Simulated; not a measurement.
# Collinear magnetic orders of LiVS2

Aim: find out whether LiVS2 carries moments, and which collinear order costs least.

Program: an electronic-structure code. Level of theory: LDA with U = 3.2 eV on V d; plane-wave spin-polarised DFT, collinear, default PAW files, self-consistent single point. Results are calculated unless marked as measured.

## 1. The structure

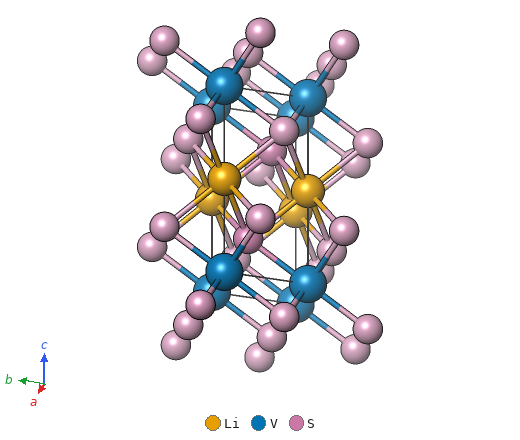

The cell as given, from a free direction (lithium orange, vanadium blue, sulfur pink). Some periodic images of atoms are drawn too.

## 2. Order 1, typed as ferro +

A self-consistent run from these starting moments shows which magnetic state they lead to.

All moments start parallel, the simplest order.

input.yaml

```yaml
crystal:
  lattice:
    - [3.3803, 0.0, 0.0]
    - [-1.69015, 2.9274256724, 0.0]
    - [0.0, 0.0, 6.1381]
  atoms:
    - { symbol: Li, position: [0.0, 0.0, 0.5] }
    - { symbol: V, position: [0.0, 0.0, 0.0], spin: 2.0 }
    - { symbol: S, position: [0.3333333333, 0.6666666667, 0.235] }
    - { symbol: S, position: [0.6666666667, 0.3333333333, 0.765] }
magnetization:
  spin_polarized: true
kpoints:
  mp_grid: { grid: [10, 10, 6] }
hamiltonian:
  xc: lda
  hubbard: { sites: [{ species: V, l: d, u_eff: 3.2 }] }
scf:
  occupations: { method: fermi_dirac, width: 0.1 }
checkpoint:
  write: ground.run
  compress: false
  write_wavefunctions: false
  write_every: 100000
```

Command:

```console
> dft run input.yaml --threads 2 --pin off --max-ram 5120MiB --backend cpu --events-out ev --progress --plain --runs-dir out
```

Numbers of over 12 decimals in the logs are rounded to 6 here.

Log:

```text
Li: projections on atomic orbitals take those of the free atom 1s2 2s1, of charge +0.00 (hamiltonian.pseudopotentials.projection_atoms); the dataset's partial waves leave at most 8.9e-11 of an orbital's norm unspanned inside its sphere
V: projections on atomic orbitals take those of the free atom [Ne] 3s2 3p6 3d3 4s2, of charge +0.00 (hamiltonian.pseudopotentials.projection_atoms); the dataset's partial waves leave at most 5.8e-7 of an orbital's norm unspanned inside its sphere
S: projections on atomic orbitals take those of the free atom [Ne] 3s2 3p4, of charge +0.00 (hamiltonian.pseudopotentials.projection_atoms); the dataset's partial waves leave at most 1.6e-7 of an orbital's norm unspanned inside its sphere
Engine: dft, aarch64-unknown-linux-gnu
Pseudopotentials: kind: paw
Pseudopotential: Li, paw, valence charge 3, recommended cutoff 420 eV (normal), Li.paw
Pseudopotential: V, paw, valence charge 13, recommended cutoff 420 eV (normal), V.paw
Pseudopotential: S, paw, valence charge 6, recommended cutoff 420 eV (normal), S.paw
Functional definition: SPW92
  exchange = slater_x
  correlation = pw_c
Crystal: 4 atoms, lattice volume = 60.740 Å³
Basis set: ecut = 420 eV, 1185 PW (Γ)
Bands: 19, of which v1, the nominal top of the filled ones, is band 14 counted from 1 (13 counted from 0)
Symmetry: 12 space group operations
Space group: P-3m1 (ITA 164), of the structure as read, at distance tolerance 3.9e-5 Å
Magnetic group: BNS 164.85 (UNI 1315), of the structure as read, at distance tolerance 3.9e-5 Å
k-points: 72 of 600
Non-local potential: Li, projectors of the file, l = 0: 3, l = 1: 2, l = 2: 1
Non-local potential: V, projectors of the file, l = 0: 3, l = 1: 2, l = 2: 3, l = 3: 1
Non-local potential: S, projectors of the file, l = 0: 2, l = 1: 2, l = 2: 2
PAW form: soft (Blöchl's): semilocal exchange-correlation on the pseudo side does not see the compensation charge
PAW frozen core: V, regenerated for the run's functional, and the local potential with it (the file was generated under x = pbe(κ = 0.804, μ = 0.219515), c = pbe(β = 0.066725))
PAW frozen core: S, regenerated for the run's functional, and the local potential with it (the file was generated under x = pbe(κ = 0.804, μ = 0.219515), c = pbe(β = 0.066725))
PAW one-centre angular grid: Li, 110 points (default); XC on 64 Gauss nodes
PAW one-centre angular grid: V, 590 points (default); XC on 64 Gauss nodes
PAW one-centre angular grid: S, 110 points (default); XC on 64 Gauss nodes
Initial density: superposition of atomic densities (chi_scale 0.1, normalization cell, long waves kept (reshape's long-wave potential 0.01 eV rms))
Starting moments: Σ|m| = 2 μB on 1 of 4 sites
Initial wavefunctions: pseudopotential atomic-orbital guess
Functional: x = slater, c = lda
SCF iter   1: F=—  HF=-4802.758303 eV  |F-HF|=—  |Δ(HF+E_count)|=         —  Δρ=4.34e-2 (↑4.34e-2 ↓2.28e-2)  dr2=2.92e0  dr2_m=2.01e-1  M=2.034 μB ∫|m|=2.753 μB  β_m=1.00  ethr=3.10e-3  ⟨swp⟩=5.0  Hψ=11951  notcnv=0
preconditioner: auto → Kerker (q_TF=auto, 2.398 Å⁻¹)  [metal: Δε(μ)=0.011 eV  Ē_g=7.781 eV  σ=0.100 eV  W_gap=0.03  n_scr=22 (ndim 8)  ℏωp=20.2 eV  f_vac=0.000  D(μ)=3.38/eV (n_scr^D=36)]
spin=Collinear: Kerker preconditioning applied to the charge; magnetization (m = ρ↑ − ρ↓) channel mixes plain (no charge-response kernel on spin).
SCF iter   2: F=—  HF=-4802.744198 eV  |F-HF|=—  |Δ(HF+E_count)|=   1.41e-2  Δρ=1.17e-2 (↑1.15e-2 ↓1.17e-2)  dr2=2.79e-1  dr2_m=1.47e-2  M=2.000 μB ∫|m|=2.657 μB  β_m=0.30  ethr=3.10e-3  ⟨swp⟩=2.3  Hψ=5328  notcnv=0
SCF iter   3: F=—  HF=-4802.823152 eV  |F-HF|=—  |Δ(HF+E_count)|=   7.90e-2  Δρ=9.08e-3 (↑9.08e-3 ↓8.46e-3)  dr2=1.53e-1  dr2_m=1.03e-2  M=2.001 μB ∫|m|=2.648 μB  β_m=0.30  ethr=9.95e-4  ⟨swp⟩=2.0  Hψ=3264  notcnv=0
SCF iter   4: F=—  HF=-4802.855900 eV  |F-HF|=—  |Δ(HF+E_count)|=   3.27e-2  Δρ=8.94e-3 (↑8.94e-3 ↓3.13e-3)  dr2=4.68e-2  dr2_m=1.61e-2  M=2.000 μB ∫|m|=2.566 μB  β_m=0.30  ethr=5.48e-4  ⟨swp⟩=2.1  Hψ=4494  notcnv=0
SCF iter   5: F=—  HF=-4802.889697 eV  |F-HF|=—  |Δ(HF+E_count)|=   3.38e-2  Δρ=3.13e-3 (↑3.12e-3 ↓3.13e-3)  dr2=3.78e-3  dr2_m=4.33e-3  M=2.002 μB ∫|m|=2.615 μB  β_m=1.00  ethr=1.67e-4  ⟨swp⟩=2.0  Hψ=3702  notcnv=0
SCF iter   6: F=—  HF=-4802.917687 eV  |F-HF|=—  |Δ(HF+E_count)|=   2.80e-2  Δρ=1.99e-3 (↑1.99e-3 ↓9.78e-4)  dr2=3.25e-3  dr2_m=4.92e-4  M=2.003 μB ∫|m|=2.616 μB  β_m=1.00  ethr=1.35e-5  ⟨swp⟩=2.4  Hψ=5111  notcnv=0
SCF iter   7: F=—  HF=-4802.935217 eV  |F-HF|=—  |Δ(HF+E_count)|=   1.75e-2  Δρ=2.33e-3 (↑2.33e-3 ↓9.38e-4)  dr2=4.68e-3  dr2_m=4.53e-4  M=2.004 μB ∫|m|=2.612 μB  β_m=1.00  ethr=1.16e-5  ⟨swp⟩=1.4  Hψ=2902  notcnv=0
SCF iter   8: F=—  HF=-4802.948318 eV  |F-HF|=—  |Δ(HF+E_count)|=   1.31e-2  Δρ=2.18e-3 (↑2.18e-3 ↓1.63e-3)  dr2=2.68e-3  dr2_m=2.30e-4  M=2.003 μB ∫|m|=2.590 μB  β_m=0.30  ethr=1.16e-5  ⟨swp⟩=2.1  Hψ=4691  notcnv=0
SCF iter   9: F=—  HF=-4802.956862 eV  |F-HF|=—  |Δ(HF+E_count)|=   8.54e-3  Δρ=2.99e-3 (↑2.99e-3 ↓4.19e-4)  dr2=1.69e-3  dr2_m=1.30e-3  M=2.004 μB ∫|m|=2.574 μB  β_m=0.30  ethr=9.56e-6  ⟨swp⟩=2.0  Hψ=4225  notcnv=0
SCF iter  10: F=—  HF=-4802.968441 eV  |F-HF|=—  |Δ(HF+E_count)|=   1.16e-2  Δρ=4.39e-3 (↑4.39e-3 ↓4.18e-4)  dr2=4.14e-3  dr2_m=2.76e-3  M=2.004 μB ∫|m|=2.554 μB  β_m=0.30  ethr=6.04e-6  ⟨swp⟩=1.0  Hψ=2922  notcnv=0
[...]
spin-set hold released at iteration 18 (site moments' squared step at or under half its running peak, from the soft ceiling on): the magnetisation degrees of freedom join the quasi-Newton model from the next iteration; the mixer history was flushed
[...]
SCF iter  20: F=—  HF=-4803.130310 eV  |F-HF|=—  |Δ(HF+E_count)|=   1.30e-2  Δρ=3.49e-3 (↑3.49e-3 ↓1.81e-3)  dr2=6.39e-3  dr2_m=5.31e-4  M=2.001 μB ∫|m|=2.238 μB  β_m=0.58  ethr=6.04e-6  ⟨swp⟩=2.0  Hψ=5612  notcnv=0
SCF iter  21: F=—  HF=-4803.131983 eV  |F-HF|=—  |Δ(HF+E_count)|=   1.67e-3  Δρ=1.06e-3 (↑1.06e-3 ↓6.07e-4)  dr2=4.74e-4  dr2_m=1.09e-4  M=2.001 μB ∫|m|=2.227 μB  β_m=0.79  ethr=6.04e-6  ⟨swp⟩=2.1  Hψ=4826  notcnv=0
SCF iter  22: F=—  HF=-4803.132705 eV  |F-HF|=—  |Δ(HF+E_count)|=   7.22e-4  Δρ=3.47e-4 (↑3.47e-4 ↓9.90e-5)  dr2=1.22e-4  dr2_m=1.33e-5  M=2.001 μB ∫|m|=2.216 μB  β_m=0.90  ethr=1.69e-6  ⟨swp⟩=2.0  Hψ=4222  notcnv=0
SCF iter  23: F=—  HF=-4803.132725 eV  |F-HF|=—  |Δ(HF+E_count)|=   1.99e-5  Δρ=3.55e-5 (↑3.55e-5 ↓1.95e-5)  dr2=9.13e-7  dr2_m=2.60e-7  M=2.001 μB ∫|m|=2.215 μB  β_m=0.95  ethr=4.37e-7  ⟨swp⟩=2.5  Hψ=4267  notcnv=0
SCF iter  24: F=—  HF=-4803.132726 eV  |F-HF|=—  |Δ(HF+E_count)|=   7.77e-7  Δρ=1.32e-5 (↑1.32e-5 ↓1.11e-5)  dr2=3.75e-7  dr2_m=5.02e-9  M=2.001 μB ∫|m|=2.215 μB  β_m=0.97  ethr=3.26e-9  ⟨swp⟩=2.2  Hψ=4515  notcnv=0
SCF iter  25: F=-4803.132725 eV  HF=-4803.132726 eV  |F-HF|=1.81e-8  |Δ(HF+E_count)|=   3.76e-8  Δρ=3.40e-6 (↑3.40e-6 ↓1.43e-6)  dr2=2.45e-8  dr2_m=7.18e-10  M=2.001 μB ∫|m|=2.215 μB  ethr=3.57e-10  ⟨swp⟩=1.0  Hψ=7434  notcnv=0
SCF 1 converged in 25 iterations: F = -4803.132725 eV  dr2 = 2.45e-8
  greatest PAW one-centre occupation: 1.000 electrons in one spin orbital (limit 2), on the Li atom at site 0 (counted from 0), in its partial waves of l = 0
Symmetry: 4 space group operations
k-points: 172 of 600
Initial density: read from a saved state, or passed on in memory by an earlier SCF of this step, an earlier step, the calling program or the single point that the run made first
Starting moments: Σ|m| = 2 μB on 1 of 4 sites; this step starts from the density that it was given
Initial wavefunctions: those read from a saved state, or passed on in memory by an earlier step or the calling program
iter 1 solved again at ethr=8.84e-11 eV; its pass at ethr=3.57e-6 eV (dr2=2.48e-8 eV) is discarded
SCF iter   1: F=—  HF=-4803.132726 eV  |F-HF|=—  |Δ(HF+E_count)|=         —  Δρ=3.45e-6 (↑3.45e-6 ↓1.43e-6)  dr2=2.48e-8  dr2_m=7.45e-10  M=2.001 μB ∫|m|=2.215 μB  ethr=8.84e-11  ⟨swp⟩=1.0  Hψ=36126  notcnv=0
preconditioner: auto → Kerker (q_TF=auto, 2.398 Å⁻¹)  [metal: Δε(μ)=0.332 eV  Ē_g=8.320 eV  σ=0.100 eV  W_gap=0.49  n_scr=22 (ndim 8)  ℏωp=20.2 eV  f_vac=0.000  D(μ)=0.08/eV (n_scr^D=0)]
spin=Collinear: Kerker preconditioning applied to the charge; magnetization (m = ρ↑ − ρ↓) channel mixes plain (no charge-response kernel on spin).
SCF iter   2: F=—  HF=-4803.132725 eV  |F-HF|=—  |Δ(HF+E_count)|=   1.00e-7  Δρ=1.33e-5 (↑1.33e-5 ↓1.24e-5)  dr2=2.54e-7  dr2_m=1.77e-8  M=2.001 μB ∫|m|=2.215 μB  ethr=3.57e-6  ⟨swp⟩=1.0  Hψ=26799  notcnv=0
SCF iter   3: F=-4803.132725 eV  HF=-4803.132725 eV  |F-HF|=1.05e-8  |Δ(HF+E_count)|=   6.31e-8  Δρ=2.79e-6 (↑2.79e-6 ↓1.93e-6)  dr2=1.61e-8  dr2_m=1.30e-9  M=2.001 μB ∫|m|=2.215 μB  ethr=3.57e-10  ⟨swp⟩=1.0  Hψ=15132  notcnv=0
an SCF along what the orbitals of the run's state read of its open shells (or to have them read: on a GPU, or by another smearing), with 8 of the crystal's symmetry operations given up (172 k-points in place of 72), reached no lower state that the run goes on to. This is no proof of a minimum
SCF converged after 25 iterations
Magnetization: 2.0007 μB (15.0003 up, 12.9997 down)
Absolute magnetization: 2.2157 μB (∫|ρ↑−ρ↓|, with the PAW one-centre terms)
Spin contamination: 0.0429 ħ² per cell (⟨S²⟩ above its minimum at these occupations)
Per-site moments (μB) at R_I (Å): [(0.00232627, 1.047996), (1.763001, 1.001065), (-0.041913, 1.001065), (-0.041913, 1.001065)]
Free energy (F): -4803.132725 eV
Harris-Foulkes:  -4803.132726 eV  (|F-HF|=1.81e-8)
Internal energy: -4803.128499 eV  (E = F + TS)
E sigma→0 (E₀):  -4803.130612 eV
Entropy (-TS):   -0.004227 eV (-1.057 meV/atom)
Fermi energy:    8.593976 eV
--- Per-component energies (eV) ---
  E_band       = -302.026643
  E_kinetic    = 574.634105
  E_local      = -1968.566428  (includes V_loc(G=0)·N_el)
  E_nonlocal   = -13.608486
  E_hartree    = 842.426118
  E_xc         = -333.990514
  E_vxc        = -356.177426  (∫ρ·V_xc dr)
  E_hubbard    = 2.066732  (on-site DFT+U / exact-exchange correction)
  E_vhub       = -1.695902  (the Hubbard potential's part of the band-sum identity)
  E_paw        = -2218.464789  (= ΣΔE_a)
  E_vpaw       = -221.472522  (= ΣTr[D̂ρ^β])
  E_aug_tail   = 0.000272  (compensation charges beyond the density's cutoff)
  E_ewald      = -1688.278053
  E_core_change = 0.652545  (= ΣΔE_core)
  E_smearing   = -0.004227  (= −TS)
  E_closure    = 0.000000  (closes the sum)
  Σ components = -4803.132725   (vs F -4803.132725, Δ=0.00e0)
Occupation matrices written to <dir>
```

Elapsed: 40 s, on 2 threads of Arm Neoverse V2, shared host; peak memory 1 GiB; 78 s of CPU time.

Site moment by atom:

```csv
atom,site moment (μB)
Li1,0.00
V2,1.76
S3,-0.04
S4,-0.04
```

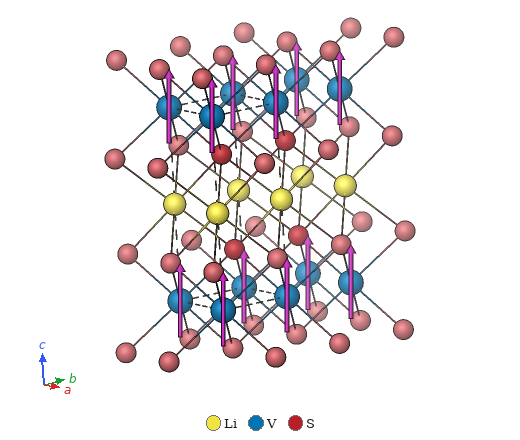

Site moment as arrows, the longest 1.76 μB. Up and down stand for the sign. Arrows give size and sign along the axis of quantisation, drawn up and down the page. 1×2×1 cells are drawn. Some periodic images of atoms are drawn too.

The run ends ferromagnetic, with moments up to 1.76 μB.

## 3. Run 2 (antiferro q=(0,1/2,1/2) +−)

Wavevectors q are in fractions of the reciprocal vectors of the first cell as typed.

Now an order with opposed moments, at the same cutoff and smearing.

The shells start from the occupation matrices of the lowest run so far, in the hope that the orders share one orbital state.

This order needs a doubled cell of 8 atoms.

input.yaml

```yaml
crystal:
  lattice:
    - [3.3803, 0.0, 0.0]
    - [-3.3803, 5.8548513448, 0.0]
    - [-1.69015, 2.9274256724, 6.1381]
  atoms:
    - { symbol: Li, position: [0.0, 0.75, 0.5] }
    - { symbol: Li, position: [0.0, 0.25, 0.5] }
    - { symbol: V, position: [0.0, 0.0, 0.0], spin: 2.0 }
    - { symbol: V, position: [0.0, 0.5, 0.0], spin: -2.0 }
    - { symbol: S, position: [0.3333333333, 0.2158333334, 0.235] }
    - { symbol: S, position: [0.3333333333, 0.7158333334, 0.235] }
    - { symbol: S, position: [0.6666666667, 0.7841666666, 0.765] }
    - { symbol: S, position: [0.6666666667, 0.2841666666, 0.765] }
magnetization:
  spin_polarized: true
kpoints:
  mp_grid: { grid: [10, 5, 10] }
hamiltonian:
  xc: lda
  hubbard:
    occupation_matrices:
      a1_more:
        matrix:
          - [0.1788, 0.0, 0.0, 0.0, 0.0]
          - [0.0, 0.5971, 0.0, 0.0, -0.2801]
          - [0.0, 0.0, 0.5971, -0.2801, 0.0]
          - [0.0, 0.0, -0.2801, 0.7523, 0.0]
          - [0.0, -0.2801, 0.0, 0.0, 0.7523]
      a1_less:
        matrix:
          - [0.0893, 0.0, 0.0, 0.0, 0.0]
          - [0.0, 0.2149, 0.0, 0.0, 0.0867]
          - [0.0, 0.0, 0.2149, 0.0867, 0.0]
          - [0.0, 0.0, 0.0867, 0.1233, 0.0]
          - [0.0, 0.0867, 0.0, 0.0, 0.1233]
    sites:
      - { site: 2, l: d, u_eff: 3.2, starting_ns: [{ spin: up, occupation_matrix: a1_more }, { spin: down, occupation_matrix: a1_less }] }
      - { site: 3, l: d, u_eff: 3.2, starting_ns: [{ spin: up, occupation_matrix: a1_less }, { spin: down, occupation_matrix: a1_more }] }
scf:
  occupations: { method: fermi_dirac, width: 0.1 }
  lower_state_search: "off"
checkpoint:
  write: ground.run
  compress: false
  write_wavefunctions: false
  write_every: 100000
```

Log:

```text
[...]
Crystal: 8 atoms, lattice volume = 121.480 Å³
Basis set: ecut = 420 eV, 2377 PW (Γ)
Bands: 38, of which v1, the nominal top of the filled ones, is band 28 counted from 1 (27 counted from 0)
Symmetry: 4 space group operations
[...]
k-points: 141 of 500
[...]
Starting moments: Σ|m| = 4 μB on 2 of 8 sites
Starting magnetic order: antiferromagnet; a translation exchanges its spin sublattices: spin-degenerate at every k-point
[...]
SCF iter   1: F=—  HF=-9606.540633 eV  |F-HF|=—  |Δ(HF+E_count)|=         —  Δρ=3.56e-2 (↑3.56e-2 ↓3.56e-2)  dr2=3.98e0  dr2_m=5.01e-1  M=0.000 μB ∫|m|=4.511 μB  β_m=1.00  ethr=3.10e-3  ⟨swp⟩=7.3  Hψ=22173  notcnv=0
[...]
SCF iter   2: F=—  HF=-9606.365825 eV  |F-HF|=—  |Δ(HF+E_count)|=   1.75e-1  Δρ=1.62e-2 (↑1.62e-2 ↓1.62e-2)  dr2=6.67e-1  dr2_m=2.51e-2  M=0.000 μB ∫|m|=4.417 μB  β_m=0.30  ethr=3.10e-3  ⟨swp⟩=2.3  Hψ=9001  notcnv=0  defer=3
[...]
spin=Collinear: Resta preconditioning applied to the charge; magnetization (m = ρ↑ − ρ↓) channel mixes plain (no charge-response kernel on spin).
SCF iter   3: F=—  HF=-9606.299328 eV  |F-HF|=—  |Δ(HF+E_count)|=   6.65e-2  Δρ=1.05e-2 (↑1.05e-2 ↓1.05e-2)  dr2=2.94e-1  dr2_m=1.61e-2  M=0.000 μB ∫|m|=4.393 μB  β_m=0.30  ethr=1.19e-3  ⟨swp⟩=2.0  Hψ=6436  notcnv=0  defer=3
[...]
SCF iter   9: F=—  HF=-9606.300575 eV  |F-HF|=—  |Δ(HF+E_count)|=   2.44e-3  Δρ=1.09e-3 (↑1.09e-3 ↓1.09e-3)  dr2=2.03e-4  dr2_m=1.19e-3  M=0.000 μB ∫|m|=4.314 μB  β_m=0.30  ethr=6.07e-8  ⟨swp⟩=2.0  Hψ=9462  notcnv=0  defer=3
[...]
spin-set hold released at iteration 9 (site moments contracting): the magnetisation degrees of freedom join the quasi-Newton model from the next iteration; the mixer history was flushed
SCF iter  10: F=—  HF=-9606.302198 eV  |F-HF|=—  |Δ(HF+E_count)|=   1.62e-3  Δρ=9.45e-4 (↑9.45e-4 ↓9.45e-4)  dr2=2.35e-4  dr2_m=8.38e-4  M=0.000 μB ∫|m|=4.310 μB  β_m=0.50  ethr=6.07e-8  ⟨swp⟩=2.0  Hψ=9193  notcnv=0  defer=3
[...]
SCF iter  20: F=-9606.316137 eV  HF=-9606.316137 eV  |F-HF|=2.38e-9  |Δ(HF+E_count)|=   5.89e-8  Δρ=1.53e-6 (↑1.53e-6 ↓1.53e-6)  dr2=2.72e-9  dr2_m=1.41e-9  M=0.000 μB ∫|m|=4.306 μB  ethr=6.98e-11  ⟨swp⟩=1.0  Hψ=14967  notcnv=0
SCF 1 converged in 20 iterations: F = -9606.316137 eV  dr2 = 2.72e-9
[...]
SCF converged after 20 iterations
Magnetization: 0.0000 μB (28.0000 up, 28.0000 down)
Absolute magnetization: 4.3054 μB (∫|ρ↑−ρ↓|, with the PAW one-centre terms)
[...]
Per-site moments (μB) at R_I (Å): [(-6.010213887386856e-18, 1.047996), (4.914652011749499e-18, 1.047996), (1.691931, 1.001065), (-1.691931, 1.001065), (0.021027, 1.001065), (-0.021027, 1.001065), (0.021027, 1.001065), (-0.021027, 1.001065)]
Free energy (F): -9606.316137 eV
[...]
Internal energy: -9606.304922 eV  (E = F + TS)
E sigma→0 (E₀):  -9606.310529 eV
Entropy (-TS):   -0.011216 eV (-1.402 meV/atom)
Fermi energy:    8.530334 eV
[...]
--- Specified on-site occupations, and those of the state reported ---
  electrons in the specified blocks: 7.2866 specified, 7.2942 found
  site 3 (l=d) ↓: largest change of an orbital's occupation 0.1954; electrons 2.8776 specified, 2.8343 found; spectral distance 0.0244
  site 2 (l=d) ↑: largest change of an orbital's occupation 0.1954; electrons 2.8776 specified, 2.8343 found; spectral distance 0.0244
[...]
Occupation matrices written to <dir>
```

Elapsed: 44 s, on 2 threads; peak memory 1.1 GiB; 86 s of CPU time.

Site moment by atom:

```csv
atom,site moment (μB)
Li1,0.00
Li2,0.00
V3,1.69
V4,-1.69
S5,0.02
S6,-0.02
S7,0.02
S8,-0.02
```

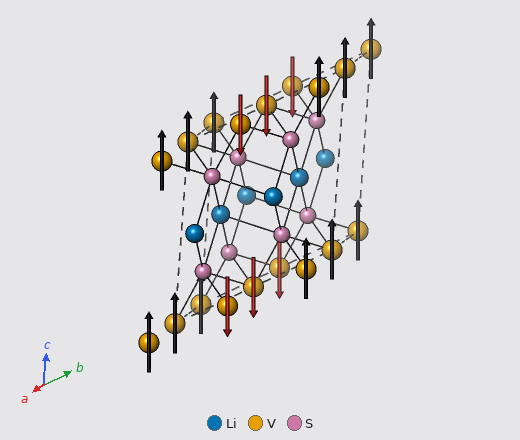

Site moment as arrows, the longest 1.69 μB. Up and down stand for the sign. Arrows give size and sign along the axis of quantisation, drawn up and down the page. The two directions have two colours. Bonds to atoms that aren't drawn are left out. 2×1×1 cells are drawn. Some periodic images of atoms are drawn too.

The run ends antiferromagnetic, with moments up to 1.69 μB, 6.34 meV an atom below the first run in free energy.

(Part 1 of 2 ends here.)

[Logs and program files are shortened in this print: banners, set-up blocks, solver, clock and traceback lines can be left out without a mark of their own.]

[Logs are printed without paths, hosts, clocks, repeated set-up lines and the standing remarks that a program may print on its own settings, such as how far it seeks lower states.]

[Hosts, paths, dates, database ids (printed as entryN), source tags and the programs' standing remarks are cut or masked in the printed files.]

[Where a cell is said to come from a database of computed structures, the database is the Materials Project.]
